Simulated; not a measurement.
# Geometry relaxation of Ca₈S₆Cl (part 1 of 3)

Ca₈S₆Cl (defect cell, 15 atoms in the cell), computed with DFT PBEsol, scalar-relativistic, plane waves, PAW, spin-polarised.

The structure derives from a Materials Project entry. It belongs to a series of runs on one base structure; here: Cl on a S site beside a S vacancy, charge +0, atoms relaxed. Figures and captions count atoms from 1; the log counts them from 0 in places.

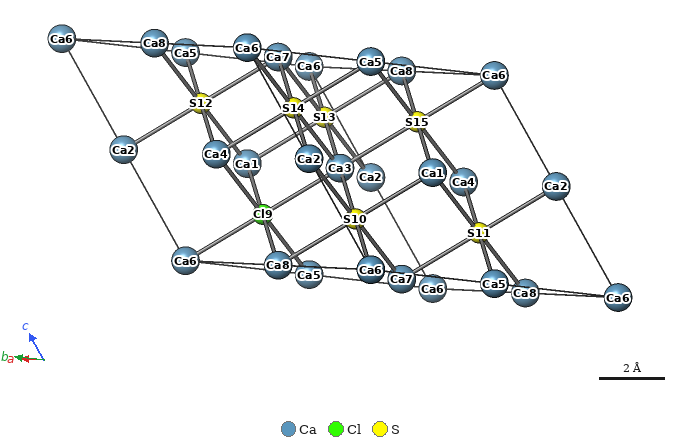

The input geometry (ball-and-stick view of the cell of the calculation, seen at an oblique angle; atoms are numbered from 1 in the order of the input). Near neighbours in the crystal (not all of them lie inside the picture): Ca has 1 Cl at 2.82 Å and 5 S at 2.82 Å; Ca has 5 S at 2.82 Å; Ca has 1 Cl at 2.82 Å and 4 S at 2.82 Å; Cl has 6 Ca at 2.82 Å; S has 6 Ca at 2.82 Å.

**Input file**
```yaml
crystal:
  lattice:
    - [5.6331657821, 0.0, 5.6331657821]
    - [0.0, -5.6331657821, 5.6331657821]
    - [5.6331657821, -5.6331657821, 0.0]
  atoms:
    - { symbol: Ca, position: [0.0, 0.5, 0.5] }
    - { symbol: Ca, position: [0.0, 0.0, 0.5] }
    - { symbol: Ca, position: [0.5, 0.5, 0.5] }
    - { symbol: Ca, position: [0.5, 0.0, 0.5] }
    - { symbol: Ca, position: [0.0, 0.5, 1.0] }
    - { symbol: Ca, position: [0.0, 0.0, 1.0] }
    - { symbol: Ca, position: [0.5, 0.5, 1.0] }
    - { symbol: Ca, position: [0.5, 0.0, 1.0] }
    - { symbol: Cl, position: [0.75, 0.75, 0.25], spin: 1.0 }
    - { symbol: S, position: [0.25, 0.75, 0.25] }
    - { symbol: S, position: [0.25, 0.25, 0.25] }
    - { symbol: S, position: [0.75, 0.75, 0.75] }
    - { symbol: S, position: [0.75, 0.25, 0.75] }
    - { symbol: S, position: [0.25, 0.75, 0.75] }
    - { symbol: S, position: [0.25, 0.25, 0.75] }
basis:
  ecutwfc: 420
  xc_grid: 2
kpoints:
  mp_grid: { grid: [2, 2, 2], shift: [0.0, 0.0, 0.0] }
hamiltonian:
  xc: pbesol
scf:
  occupations: { method: gaussian, width: 0.02 }
output:
  forces: true
  stress: false
  eigenvalues: true
  populations: true
  write_density: true
  write_potential: true
  elf: true
  volumetric_format: npy
magnetization:
  spin_polarized: true
relax:
  adjacent_minimum: "off"
  f_tol: 0.02
  max_steps: 60
```

Hardware: 4 threads of Intel Xeon (Sapphire Rapids), 16 GiB of memory available, shared host.

Launched with:
```bash
dft run input.yaml --threads 4 --pin off --max-ram 8192MiB --backend cpu --events-out ev --progress --plain --runs-dir out
```

**The program's output**
```
Engine: dft, x86_64-unknown-linux-gnu
Pseudopotentials: kind: paw
Pseudopotential: Ca, paw, valence charge 10, recommended cutoff 420 eV (normal), Ca.paw
Pseudopotential: Cl, paw, valence charge 7, recommended cutoff 420 eV (normal), Cl.paw
Pseudopotential: S, paw, valence charge 6, recommended cutoff 420 eV (normal), S.paw
Functional definition: PBEsol
  exchange = pbesol_x
  correlation = pbesol_c
Crystal: 15 atoms, lattice volume = 357.510 Å³
Basis set: ecut = 420 eV, 6879 PW (Γ), exchange–correlation on 108×108×108 points (8 copies of the dense FFT grid, shifted against one another)
Bands: 77, of which v1, the nominal top of the filled ones, is band 62 counted from 1 (61 counted from 0)
Symmetry: 8 space group operations
Space group: Immm (ITA 71), of the structure as read, at distance tolerance 7.1e-5 Å
Magnetic group: BNS 71.533 (UNI 631), of the structure as read, at distance tolerance 7.1e-5 Å
k-points: 5 of 8
Non-local potential: Ca, projectors of the file, l = 0: 3, l = 1: 2, l = 2: 2
Non-local potential: Cl, projectors of the file, l = 0: 2, l = 1: 2, l = 2: 2
Non-local potential: S, projectors of the file, l = 0: 2, l = 1: 2, l = 2: 2
PAW form: soft (Blöchl's): semilocal exchange-correlation on the pseudo side does not see the compensation charge
PAW frozen core: Ca, regenerated for the run's functional, and the local potential with it (the file was generated under x = pbe(κ = 0.804, μ = 0.2195149727645171), c = pbe(β = 0.06672455060314922))
PAW frozen core: Cl, regenerated for the run's functional, and the local potential with it (the file was generated under x = pbe(κ = 0.804, μ = 0.2195149727645171), c = pbe(β = 0.06672455060314922))
PAW frozen core: S, regenerated for the run's functional, and the local potential with it (the file was generated under x = pbe(κ = 0.804, μ = 0.2195149727645171), c = pbe(β = 0.06672455060314922))
PAW one-centre angular grid: Ca, 110 points (default); XC on 64 Gauss nodes
PAW one-centre angular grid: Cl, 110 points (default); XC on 64 Gauss nodes
PAW one-centre angular grid: S, 110 points (default); XC on 64 Gauss nodes
Initial density: superposition of atomic densities (chi_scale 0.1, normalization cell, long waves kept (reshape's long-wave potential 0.07 eV rms))
Starting moments: Σ|m| = 1 μB on 1 of 15 sites
Initial wavefunctions: pseudopotential atomic-orbital guess
Functional: x = pbesol(κ = 0.804, μ = 0.12345679012345678), c = pbesol(β = 0.046)
SCF iter   1: F=—  HF=-20756.858940 eV  |F-HF|=—  |Δ(HF+E_count)|=         —  Δρ=3.17e-2 (↑3.17e-2 ↓2.18e-2)  dr2=2.22e1  dr2_m=1.99e-1  M=0.024 μB ∫|m|=0.238 μB  β_m=0.30  ethr=3.10e-3  ⟨swp⟩=14.0  Hψ=4623  notcnv=0  defer=12
preconditioner: auto → Kerker (q_TF=auto, 2.284 Å⁻¹)  [metal: Δε(μ)=0.003 eV  Ē_g=7.337 eV  σ=0.020 eV  W_gap=0.10  n_scr=64 (ndim 8)  ℏωp=15.1 eV  f_vac=0.000  D(μ)=14.00/eV (n_scr^D=112)]
spin=Collinear: Kerker preconditioning applied to the charge; magnetization (m = ρ↑ − ρ↓) channel mixes plain (no charge-response kernel on spin).
SCF iter   2: F=—  HF=-20753.415847 eV  |F-HF|=—  |Δ(HF+E_count)|=    3.44e0  Δρ=2.07e-2 (↑2.07e-2 ↓1.38e-2)  dr2=1.07e1  dr2_m=1.14e-1  M=0.017 μB ∫|m|=0.157 μB  β_m=0.30  ethr=3.10e-3  ⟨swp⟩=3.0  Hψ=1291  notcnv=0  defer=86
SCF iter   3: F=—  HF=-20750.528876 eV  |F-HF|=—  |Δ(HF+E_count)|=    2.89e0  Δρ=8.30e-3 (↑8.30e-3 ↓8.23e-3)  dr2=2.28e0  dr2_m=6.55e-2  M=0.016 μB ∫|m|=0.092 μB  β_m=0.30  ethr=3.10e-3  ⟨swp⟩=4.3  Hψ=1666  notcnv=0  defer=91
SCF iter   4: F=—  HF=-20749.959574 eV  |F-HF|=—  |Δ(HF+E_count)|=   5.69e-1  Δρ=8.07e-3 (↑5.36e-3 ↓8.07e-3)  dr2=7.27e-1  dr2_m=3.51e-2  M=0.054 μB ∫|m|=0.083 μB  β_m=0.30  ethr=1.85e-3  ⟨swp⟩=5.2  Hψ=1554  notcnv=0  defer=95
SCF iter   5: F=—  HF=-20749.766303 eV  |F-HF|=—  |Δ(HF+E_count)|=   1.93e-1  Δρ=3.36e-3 (↑3.27e-3 ↓3.36e-3)  dr2=1.36e-1  dr2_m=1.84e-2  M=0.074 μB ∫|m|=0.093 μB  β_m=0.30  ethr=5.91e-4  ⟨swp⟩=2.9  Hψ=1262  notcnv=0  defer=95
SCF iter   6: F=—  HF=-20749.763888 eV  |F-HF|=—  |Δ(HF+E_count)|=   2.42e-3  Δρ=3.07e-3 (↑3.07e-3 ↓1.68e-3)  dr2=8.24e-2  dr2_m=9.87e-3  M=0.103 μB ∫|m|=0.115 μB  β_m=0.30  ethr=1.11e-4  ⟨swp⟩=3.5  Hψ=1421  notcnv=0  defer=95
SCF iter   7: F=—  HF=-20749.745696 eV  |F-HF|=—  |Δ(HF+E_count)|=   1.82e-2  Δρ=1.44e-3 (↑1.44e-3 ↓1.40e-3)  dr2=4.22e-3  dr2_m=5.33e-3  M=0.152 μB ∫|m|=0.159 μB  β_m=0.30  ethr=6.70e-5  ⟨swp⟩=4.1  Hψ=1213  notcnv=0  defer=95
SCF iter   8: F=—  HF=-20749.746372 eV  |F-HF|=—  |Δ(HF+E_count)|=   6.76e-4  Δρ=1.13e-3 (↑9.42e-4 ↓1.13e-3)  dr2=2.21e-3  dr2_m=3.00e-3  M=0.200 μB ∫|m|=0.207 μB  β_m=0.30  ethr=3.43e-6  ⟨swp⟩=2.1  Hψ=1559  notcnv=0  defer=95
Mixer restart at iter 8: flushing history
spin-set hold released at iteration 8 (site moments contracting): the magnetisation degrees of freedom join the quasi-Newton model from the next iteration; the mixer history was flushed
SCF iter   9: F=—  HF=-20749.748022 eV  |F-HF|=—  |Δ(HF+E_count)|=   1.65e-3  Δρ=8.39e-4 (↑7.44e-4 ↓8.39e-4)  dr2=1.55e-3  dr2_m=1.75e-3  M=0.235 μB ∫|m|=0.243 μB  β_m=0.65  ethr=1.80e-6  ⟨swp⟩=2.0  Hψ=870  notcnv=0  defer=95
SCF iter  10: F=—  HF=-20749.751887 eV  |F-HF|=—  |Δ(HF+E_count)|=   3.86e-3  Δρ=1.56e-4 (↑1.56e-4 ↓1.09e-4)  dr2=4.88e-4  dr2_m=2.77e-5  M=0.250 μB ∫|m|=0.286 μB  β_m=0.76  ethr=1.26e-6  ⟨swp⟩=3.1  Hψ=1514  notcnv=0  defer=95
SCF iter  11: F=—  HF=-20749.751923 eV  |F-HF|=—  |Δ(HF+E_count)|=   3.61e-5  Δρ=6.22e-5 (↑6.22e-5 ↓5.51e-5)  dr2=2.03e-4  dr2_m=1.45e-6  M=0.250 μB ∫|m|=0.291 μB  β_m=0.88  ethr=3.97e-7  ⟨swp⟩=2.1  Hψ=828  notcnv=0  defer=95
SCF iter  12: F=—  HF=-20749.751881 eV  |F-HF|=—  |Δ(HF+E_count)|=   4.15e-5  Δρ=2.28e-5 (↑2.11e-5 ↓2.28e-5)  dr2=2.48e-5  dr2_m=7.18e-7  M=0.250 μB ∫|m|=0.294 μB  β_m=0.94  ethr=1.65e-7  ⟨swp⟩=2.5  Hψ=897  notcnv=0  defer=95
SCF iter  13: F=—  HF=-20749.751877 eV  |F-HF|=—  |Δ(HF+E_count)|=   4.34e-6  Δρ=9.91e-6 (↑9.91e-6 ↓7.04e-6)  dr2=3.08e-6  dr2_m=6.44e-8  M=0.250 μB ∫|m|=0.293 μB  β_m=0.97  ethr=8.13e-9  ⟨swp⟩=27.3  Hψ=7446  notcnv=0
SCF iter  14: F=—  HF=-20749.751877 eV  |F-HF|=—  |Δ(HF+E_count)|=   1.26e-7  Δρ=3.75e-6 (↑3.35e-6 ↓3.75e-6)  dr2=4.25e-7  dr2_m=2.08e-8  M=0.250 μB ∫|m|=0.293 μB  β_m=0.98  ethr=2.51e-9  ⟨swp⟩=11.7  Hψ=4968  notcnv=0
SCF iter  15: F=-20749.751877 eV  HF=-20749.751877 eV  |F-HF|=8.35e-9  |Δ(HF+E_count)|=   8.15e-8  Δρ=1.11e-6 (↑9.20e-7 ↓1.11e-6)  dr2=2.72e-8  dr2_m=1.23e-9  M=0.250 μB ∫|m|=0.293 μB  ethr=3.45e-10  ⟨swp⟩=8.8  Hψ=4144  notcnv=0
SCF 1 converged in 15 iterations: F = -20749.751877 eV  dr2 = 2.72e-8
  greatest PAW one-centre occupation: 0.995 electrons in one spin orbital (limit 2), on the Ca atom at site 6 (counted from 0), in its partial waves of l = 0
relax step   1: F+E_penalty+E_count = -20749.75187665 eV  Δ(F+E_penalty+E_count) = +0.000e0 eV  max|allowed force component| = 6.101e-1 eV/Å  Δτ_max = 0.0000 Å  (15 SCF iters, dr2 threshold 1.00e-5 eV, accepted)
Initial density: handed on by an earlier stage of this run
Starting moments: Σ|m| = 1 μB on 1 of 15 sites; this step starts from the density that it was given
Initial wavefunctions: those handed on with the density
iter 1 solved again at ethr=6.85e-4 eV; its pass at ethr=3.10e-3 eV (dr2=8.42e-1 eV) is discarded
SCF iter   1: F=—  HF=-20749.794888 eV  |F-HF|=—  |Δ(HF+E_count)|=         —  Δρ=5.33e-3 (↑5.33e-3 ↓5.17e-3)  dr2=8.55e-1  dr2_m=1.20e-3  M=-0.005 μB ∫|m|=0.087 μB  β_m=0.30  ethr=6.85e-4  ⟨swp⟩=1.1  Hψ=3661  notcnv=0  defer=30
preconditioner: auto → Kerker (q_TF=auto, 2.284 Å⁻¹)  [metal: Δε(μ)=0.001 eV  Ē_g=8.043 eV  σ=0.020 eV  W_gap=0.02  n_scr=64 (ndim 8)  ℏωp=14.8 eV  f_vac=0.000  D(μ)=14.10/eV (n_scr^D=112)]
spin=Collinear: Kerker preconditioning applied to the charge; magnetization (m = ρ↑ − ρ↓) channel mixes plain (no charge-response kernel on spin).
SCF iter   2: F=—  HF=-20749.703083 eV  |F-HF|=—  |Δ(HF+E_count)|=   9.18e-2  Δρ=3.90e-3 (↑3.90e-3 ↓3.76e-3)  dr2=5.36e-1  dr2_m=7.07e-4  M=-0.026 μB ∫|m|=0.086 μB  β_m=0.65  ethr=6.85e-4  ⟨swp⟩=1.0  Hψ=684  notcnv=0  defer=30
SCF iter   3: F=—  HF=-20749.569964 eV  |F-HF|=—  |Δ(HF+E_count)|=   1.33e-1  Δρ=9.84e-4 (↑7.83e-4 ↓9.84e-4)  dr2=6.58e-2  dr2_m=2.03e-4  M=-0.165 μB ∫|m|=0.173 μB  β_m=0.81  ethr=4.36e-4  ⟨swp⟩=3.0  Hψ=1340  notcnv=0  defer=39
SCF iter   4: F=—  HF=-20749.553148 eV  |F-HF|=—  |Δ(HF+E_count)|=   1.68e-2  Δρ=5.46e-4 (↑4.70e-4 ↓5.46e-4)  dr2=1.01e-2  dr2_m=5.84e-5  M=-0.249 μB ∫|m|=0.274 μB  β_m=0.90  ethr=5.35e-5  ⟨swp⟩=3.1  Hψ=1203  notcnv=0  defer=92
SCF iter   5: F=—  HF=-20749.550799 eV  |F-HF|=—  |Δ(HF+E_count)|=   2.35e-3  Δρ=1.74e-4 (↑1.74e-4 ↓1.70e-4)  dr2=7.93e-4  dr2_m=2.45e-5  M=-0.250 μB ∫|m|=0.302 μB  β_m=0.95  ethr=8.23e-6  ⟨swp⟩=2.3  Hψ=1000  notcnv=0  defer=92
SCF iter   6: F=—  HF=-20749.550898 eV  |F-HF|=—  |Δ(HF+E_count)|=   9.89e-5  Δρ=6.17e-5 (↑4.89e-5 ↓6.17e-5)  dr2=1.27e-4  dr2_m=2.39e-6  M=-0.250 μB ∫|m|=0.297 μB  β_m=0.98  ethr=6.44e-7  ⟨swp⟩=2.0  Hψ=1068  notcnv=0  defer=92
iter 7 did not close the SCF: its close was put off for a magnetic moment that had not settled (scf_convergence_deferred on its scf_iter line)
SCF iter   7: F=-20749.550872 eV  HF=-20749.550882 eV  |F-HF|=9.75e-6  |Δ(HF+E_count)|=   1.65e-5  Δρ=2.23e-5 (↑2.13e-5 ↓2.23e-5)  dr2=2.04e-5  dr2_m=1.43e-7  M=-0.250 μB ∫|m|=0.294 μB  β_m=0.99  ethr=1.89e-8  ⟨swp⟩=18.7  Hψ=6534  notcnv=0
iter 8 did not close the SCF: its close was put off for a magnetic moment that had not settled (scf_convergence_deferred on its scf_iter line)
SCF iter   8: F=-20749.550877 eV  HF=-20749.550877 eV  |F-HF|=8.91e-7  |Δ(HF+E_count)|=   4.11e-6  Δρ=8.48e-6 (↑8.48e-6 ↓7.52e-6)  dr2=2.08e-6  dr2_m=6.73e-8  M=-0.250 μB ∫|m|=0.294 μB  β_m=0.99  ethr=1.66e-8  ⟨swp⟩=10.3  Hψ=5118  notcnv=0
SCF iter   9: F=-20749.550877 eV  HF=-20749.550877 eV  |F-HF|=9.68e-8  |Δ(HF+E_count)|=   8.90e-8  Δρ=2.44e-6 (↑2.11e-6 ↓2.44e-6)  dr2=1.97e-7  dr2_m=3.64e-9  M=-0.250 μB ∫|m|=0.294 μB  ethr=1.69e-9  ⟨swp⟩=8.2  Hψ=4696  notcnv=0
SCF 2 converged in 9 iterations: F = -20749.550877 eV  dr2 = 1.97e-7
  greatest PAW one-centre occupation: 0.995 electrons in one spin orbital (limit 2), on the Ca atom at site 3 (counted from 0), in its partial waves of l = 0
relax step   2: F+E_penalty+E_count = -20749.55087722 eV  Δ(F+E_penalty+E_count) = +2.010e-1 eV  max|allowed force component| = 1.132e0 eV/Å  Δτ_max = 0.1950 Å  (9 SCF iters, dr2 threshold 2.33e-5 eV, rejected (line search))
```

Cost: the PBEsol relaxation behind this (15 atoms in its input) took 34 s on 4 threads of Intel Xeon Platinum 8488C (Sapphire Rapids). The machine was shared, and the program was a development build.
